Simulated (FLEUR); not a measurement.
```cif
data_structure
_symmetry_space_group_name_H-M 'P 1'
_symmetry_Int_Tables_number 1
_cell_length_a 3.1840
_cell_length_b 3.1840
_cell_length_c 3.1840
_cell_angle_alpha 90.000
_cell_angle_beta 90.000
_cell_angle_gamma 90.000
_cell_volume 32.28
loop_
_atom_site_label
_atom_site_type_symbol
_atom_site_fract_x
_atom_site_fract_y
_atom_site_fract_z
_atom_site_occupancy
Ru1 Ru 0.50000 0.50000 0.50000 1
Nb1 Nb 0.00000 0.00000 0.00000 1
```

Space group Pm-3m.

These are results of FLEUR MaX-R8.1 (later development tree), FLEUR Kohn-Sham DFT of a periodic cell, BH, spin-orbit coupling, all-electron, not measurements.

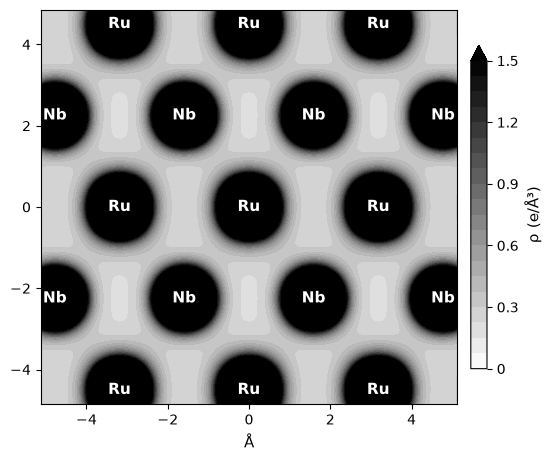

NbRu. Total electron density on the (101) plane of the conventional cell.

Q: Interpret the plot.

A:
- The plane passes through Ru and Nb nuclei.
- Nb–Ru (2.76 Å): ρ is about 0.35 e/Å³ halfway.
- Between the atoms the lowest density in this plane is 0.21 e/Å³.

Cost: the BH band structure with spin-orbit coupling behind this (2 atoms in its input) needed 7.6 min of wall time on one thread of Arm Neoverse V1. The command was `inpgen -f crystal.txt -profile fastHighL; fleur_MPI; fleur_MPI (bands)`. The host was shared with other jobs, which can slow a run.
